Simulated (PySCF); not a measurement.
# HOCN (cyanic acid): levels of theory compared

Wanted: a comparison of 6 runs (B2PLYP/cc-pVTZ, M06-L/cc-pVTZ, PBE0/cc-pVTZ, TPSS/cc-pVTZ, wB97M-V/cc-pVTZ, wB97X/cc-pVTZ) of HOCN (cyanic acid). The job is set up through a Python script.

The results are computed with PySCF 2.14.0.

4 further runs of the same task are left out: 4 set aside as unsound or not needed.

### 1 Starting point

The species is HOCN (4 atoms), meant as a singlet with charge 0. SMILES: `N#CO`. The N1–C2 distance was set to 2.536 Å, away from the relaxed value. At this shape a bond of the SMILES string is far longer than usual.

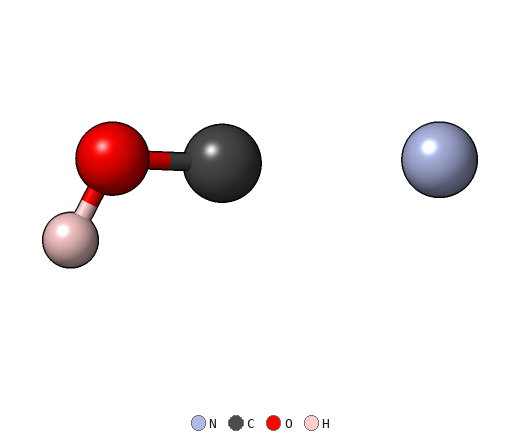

Viewed from a chosen angle; nitrogen light blue, carbon dark grey, oxygen red, hydrogen pink.

### 2 The energy at B2PLYP/cc-pVTZ (run 1)

start.xyz

```xyz
4

N     -2.436326    -0.446246     1.683074
C     -0.431900     0.072570     0.218870
O      0.558270     0.398850    -0.541130
H      1.216640    -0.308160    -0.562170
```

run.py

```python
from pyscf import gto, dft, mp

mol = gto.M(
    atom='start.xyz',
    max_memory=1860,
    basis='cc-pvtz',
    verbose=4,
)

myscf = dft.RKS(mol)
myscf.xc = '0.53*HF + 0.47*B88, 0.73*LYP'
myscf.grids.level = 5
myscf.conv_tol = 1e-10
myscf.kernel()
if not myscf.converged:
    myscf = myscf.newton().run(myscf.mo_coeff, myscf.mo_occ)

pt = mp.MP2(myscf, frozen=3).run()
energy = myscf.e_tot + 0.27 * pt.e_corr
print('PT2 part  %.8f' % (0.27 * pt.e_corr))
print(f'total energy: {energy:.8f} hartree')
```

The run is started by

```sh
OMP_NUM_THREADS=1 python run.py
```

The log of the run:

```text
PySCF version 2.14.0

[INPUT] num. atoms = 4
[INPUT] num. electrons = 22
[INPUT] charge = 0
[INPUT] spin (= nelec alpha-beta = 2S) = 0
[INPUT] symmetry False subgroup None
[INPUT] Mole.unit = angstrom
[INPUT] Symbol           X                Y                Z      unit          X                Y                Z       unit  Magmom
[INPUT]  1 N     -2.436326000000  -0.446246000000   1.683074000000 AA   -4.603988890157  -0.843282724183   3.180548907376 Bohr   0.0
[INPUT]  2 C     -0.431900000000   0.072570000000   0.218870000000 AA   -0.816172713200   0.137137424860   0.413604356884 Bohr   0.0
[INPUT]  3 O      0.558270000000   0.398850000000  -0.541130000000 AA    1.054977403561   0.753717264783  -1.022587497786 Bohr   0.0
[INPUT]  4 H      1.216640000000  -0.308160000000  -0.562170000000 AA    2.299116392191  -0.582338002546  -1.062347335447 Bohr   0.0

nuclear repulsion = 43.1484664845386
number of shells = 33
number of NR pGTOs = 142
number of NR cGTOs = 104
basis = cc-pvtz
ecp = {}

[... 71 lines left out ...]
converged SCF energy = -167.979129184641
[... 1 line left out ...]
******** <class 'pyscf.mp.mp2.RMP2'> ********
nocc = 8, nmo = 101
frozen orbitals 3
E(RMP2) = -168.774002446622  E_corr = -0.794873261981356
E(SCS-RMP2) = -168.784993715182  E_corr = -0.80586453054133
E_corr(same-spin) = -0.17075005827265
E_corr(oppo-spin) = -0.624123203708705
PT2 part  -0.21461578
total energy: -168.19374497 hartree
```

Run time: 16 s. Hardware: 1 thread of Arm Neoverse V2, shared host; peak memory 0.51 GiB.

### 3 The energy at M06-L/cc-pVTZ (run 2)

input.py

```python
from pyscf import gto, dft

molecule = gto.Mole()
molecule.atom = 'N -2.436326 -0.446246 1.683074; C -0.431900 0.072570 0.218870; O 0.558270 0.398850 -0.541130; H 1.216640 -0.308160 -0.562170'
molecule.basis = 'cc-pvtz'
molecule.verbose = 4
molecule.max_memory = 1860
molecule.spin = 0
molecule.build()

mf = dft.RKS(molecule)
mf.xc = 'm06-l'
mf.grids.level = 5
mf.conv_tol = 1e-10
mf.kernel()
if not mf.converged:
    mf = mf.newton().run(mf.mo_coeff, mf.mo_occ)

e_final = mf.e_tot
print('E = %.10f Eh' % e_final)
```

The run is started by

```sh
OMP_NUM_THREADS=1 python input.py
```

The log of the run:

```text
PySCF version 2.14.0

[INPUT] num. atoms = 4
[INPUT] num. electrons = 22
[INPUT] charge = 0
[INPUT] spin (= nelec alpha-beta = 2S) = 0
[INPUT] symmetry False subgroup None
[INPUT] Mole.unit = angstrom
[INPUT] Symbol           X                Y                Z      unit          X                Y                Z       unit  Magmom
[INPUT]  1 N     -2.436326000000  -0.446246000000   1.683074000000 AA   -4.603988890157  -0.843282724183   3.180548907376 Bohr   0.0
[INPUT]  2 C     -0.431900000000   0.072570000000   0.218870000000 AA   -0.816172713200   0.137137424860   0.413604356884 Bohr   0.0
[INPUT]  3 O      0.558270000000   0.398850000000  -0.541130000000 AA    1.054977403561   0.753717264783  -1.022587497786 Bohr   0.0
[INPUT]  4 H      1.216640000000  -0.308160000000  -0.562170000000 AA    2.299116392191  -0.582338002546  -1.062347335447 Bohr   0.0

nuclear repulsion = 43.1484664845386
number of shells = 33
number of NR pGTOs = 142
number of NR cGTOs = 104
basis = cc-pvtz
ecp = {}

[... 71 lines left out ...]
SCF not converged.
SCF energy = -168.28238209776
[... 15 lines left out ...]
XC library pyscf.dft.libxc version 7.0.0
    S. Lehtola, C. Steigemann, M. J.T. Oliveira, and M. A.L. Marques.,  SoftwareX 7, 1–5 (2018)
XC functionals = m06-l
    Y. Zhao and D. G. Truhlar.,  Theor. Chem. Acc. 120, 215 (2008)
radial grids:
    Treutler-Ahlrichs [JCP 102, 346 (1995); DOI:10.1063/1.469408] (M4) radial grids

becke partition: Becke, JCP 88, 2547 (1988); DOI:10.1063/1.454033
pruning grids: <function nwchem_prune>
grids dens level: 5
symmetrized grids: False
atomic radii adjust function: <function treutler_atomic_radii_adjust>
small_rho_cutoff = 0
******** <class 'pyscf.dft.rks.RKS'> Newton solver flags ********
SCF tol = 1e-10
conv_tol_grad = None
max. SCF cycles = 50
direct_scf = True
direct_scf_tol = 1e-13
max_cycle_inner = 12
max_stepsize = 0.05
ah_start_tol = 1e+09
ah_level_shift = 0
ah_conv_tol = 1e-12
ah_lindep = 1e-14
ah_start_cycle = 1
ah_max_cycle = 40
ah_grad_trust_region = 2.5
kf_interval = 4
kf_trust_region = 5
canonicalization = True
Set conv_tol_grad to 1e-05
  HOMO = -0.176400676241695  LUMO = -0.161784831005725  gap/eV = 0.39772
Initial guess E= -168.28238209776  |g|= 7.97949e-05
macro= 0  E= -168.282382099897  delta_E= -2.13646e-09  |g|= 7.97949e-05  1 KF 3 JK
macro= 1  E= -168.282382099897  delta_E= 0  |g|= 1.20618e-06  1 KF 2 JK
Canonicalize SCF orbitals
macro X = 2  E=-168.282382099897  |g|= 1.20618e-06  total 3 KF 8 JK
converged SCF energy = -168.282382099897
E = -168.2823820999 Eh
```

Wall time 51 s (1 thread of Arm Neoverse V2, shared host); peak memory 0.75 GiB.

Runs 3 to 5 aren't shown in full; the table further down has their settings and results.

### 4 The energy at wB97X/cc-pVTZ (run 6)

geometry.xyz

```xyz
4

N     -2.436326    -0.446246     1.683074
C     -0.431900     0.072570     0.218870
O      0.558270     0.398850    -0.541130
H      1.216640    -0.308160    -0.562170
```

calc.py

```python
from pyscf import gto, dft

mol = gto.Mole()
mol.atom = 'geometry.xyz'
mol.basis = 'cc-pvtz'
mol.max_memory = 1860
mol.verbose = 4
mol.build()

mf = dft.RKS(mol, xc='wb97x')
mf.grids.level = 5
mf.conv_tol = 1e-10
mf.kernel()
if not mf.converged:
    mf = mf.newton().run(mf.mo_coeff, mf.mo_occ)

e_tot = mf.e_tot
print('Final energy', e_tot)
```

The run is started by

```sh
OMP_NUM_THREADS=1 python calc.py
```

The log of the run:

```text
PySCF version 2.14.0

[INPUT] num. atoms = 4
[INPUT] num. electrons = 22
[INPUT] charge = 0
[INPUT] spin (= nelec alpha-beta = 2S) = 0
[INPUT] symmetry False subgroup None
[INPUT] Mole.unit = angstrom
[INPUT] Symbol           X                Y                Z      unit          X                Y                Z       unit  Magmom
[INPUT]  1 N     -2.436326000000  -0.446246000000   1.683074000000 AA   -4.603988890157  -0.843282724183   3.180548907376 Bohr   0.0
[INPUT]  2 C     -0.431900000000   0.072570000000   0.218870000000 AA   -0.816172713200   0.137137424860   0.413604356884 Bohr   0.0
[INPUT]  3 O      0.558270000000   0.398850000000  -0.541130000000 AA    1.054977403561   0.753717264783  -1.022587497786 Bohr   0.0
[INPUT]  4 H      1.216640000000  -0.308160000000  -0.562170000000 AA    2.299116392191  -0.582338002546  -1.062347335447 Bohr   0.0

nuclear repulsion = 43.1484664845386
number of shells = 33
number of NR pGTOs = 142
number of NR cGTOs = 104
basis = cc-pvtz
ecp = {}

[... 72 lines left out ...]
converged SCF energy = -168.227571734029
Final energy -168.2275717340288
```

Run time: 25 s. Hardware: 1 thread of Arm Neoverse V2, shared host; peak memory 0.51 GiB.

### 5 Overview of the runs

| run | level | frozen core orbitals | nlc grid | energy (Eh) | dipole moment (D) | HOMO energy (eV) | LUMO energy (eV) | wall time |
| --- | --- | --- | --- | --- | --- | --- | --- | --- |
| 1 | B2PLYP/cc-pVTZ | 3 | – | -168.193745 | 6.07 | -6.31 | -2.67 | 16 s |
| 2 | M06-L/cc-pVTZ | – | – | -168.282382 | 5.62 | -4.80 | -4.40 | 51 s |
| 3 | PBE0/cc-pVTZ | – | – | -168.093903 | 5.76 | -5.81 | -3.74 | 16 s |
| 4 | TPSS/cc-pVTZ | – | – | -168.342307 | 5.38 | -4.78 | -4.69 | 69 s |
| 5 | wB97M-V/cc-pVTZ | – | 1 | -168.236887 | 6.08 | -7.57 | -1.75 | 65 s |
| 6 | wB97X/cc-pVTZ | – | – | -168.227572 | 6.20 | -7.71 | -1.86 | 25 s |

### 6 Results

| quantity | value |
| --- | --- |
| run 6: total energy | -168.22757 Eh |
| run 6: dipole moment | 6.20 D |
| run 6: HOMO energy | -7.71 eV |
| run 6: LUMO energy | -1.86 eV |
| run 6: HOMO–LUMO gap | 5.85 eV |

In words: The dipole moment (its size) runs from 5.38 D (TPSS/cc-pVTZ) to 6.20 D (wB97X/cc-pVTZ). The HOMO–LUMO gap runs from 0.09 eV (TPSS/cc-pVTZ) to 5.85 eV (wB97X/cc-pVTZ). Totals of different functionals can't be ranked against each other. In runs 1, 2, 3, 4, 5, 6 a closed-shell determinant meets a far-stretched bond, which it describes badly. All runs together took 4 min, the longest 69 s.
